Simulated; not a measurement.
# How much light does one layer of SiSe₂ absorb?

A sheet of SiSe₂, a = 3.510 Å in the plane. Its cell was built from a single layer of SnSe₂, with all Sn replaced by Si. The response was computed with PBE, for independent particles, on a mesh of 9 × 9 × 1 k-points, with Gaussian lines of 0.25 eV full width. The curve is for a free sheet in a vacuum, with light falling on it at a right angle.

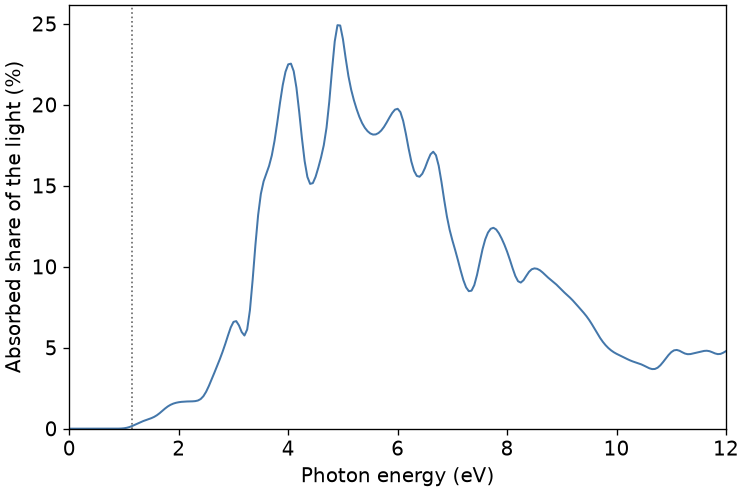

The dotted line marks the smallest vertical gap on the mesh, 1.14 eV. In the range drawn absorption is strongest at 4.9 eV, where the sheet takes up 24.9 % of the light. The first maximum lies at 3.0 eV with 6.7 %. At 2 eV it absorbs 1.6 %.

Weak waves in the curves can still stem from the k-mesh. The attraction between electron and hole, which binds excitons especially strongly in sheets, is left out. Local fields are left out too. The smallest gap of all, 0.61 eV on the mesh, is indirect; the weak absorption that sets in there needs phonons and is missing here. PBE as a rule gives too small a gap, which the missing attraction, strong in sheets, offsets in part. Whether the sheet is stable in this form isn't tested.

Measured cost: 8.6 s on 4 threads of Arm Neoverse V2, shared host (SCF and optical response, PBE, SiSe2, 3 atoms, k-mesh 7×7×1, cutoff 420 eV, dense mesh 9×9×1).
